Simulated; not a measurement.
# CNSCl₂F₅: filled and empty states in two spectra

CNSCl₂F₅ (space group P1̄, No. 2), a = 5.729 Å, b = 7.837 Å, c = 8.654 Å, α = 73.7°, β = 88.8° and γ = 70.2°. Computed with r²SCAN (a plane-wave cutoff of 500 eV and 4 × 4 × 4 k-points); the density of states was taken on 8 × 6 × 6 k-points. Each shell's density of states is weighted with its atomic cross section and broadened (Gaussian of 0.6 eV, Lorentzian of 0.05 eV growing by 0.08 eV per eV of depth). The inverse spectrum is the broadened density of empty states without matrix elements.

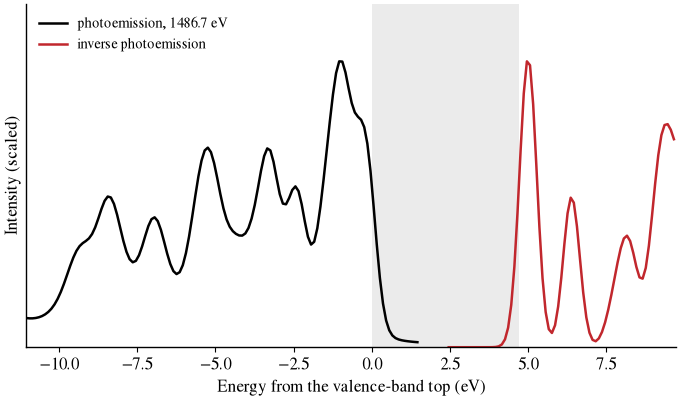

The levels leave a gap of 4.7 eV (shaded). Read at a tenth of each curve's maximum in the plot, the two spectra stand 4.0 eV apart: broadening carries the photoemission edge 0.4 eV into the gap and broadening carries the inverse edge 0.3 eV into the gap. By the density of states the highest filled states are a mix of Cl 3p (59 %) and N 2p (29 %).

r²SCAN as a rule gives too small a gap. The run says nothing on whether this crystal structure is the stable one.

Run time: 2.3 min on 4 threads of Intel Xeon at 2.60GHz (Ice Lake), shared host (SCF, bands and DOS, r2SCAN, CSNCl2F5, 20 atoms, k-mesh 4×4×4, cutoff 500 eV, dense mesh 8×6×6).
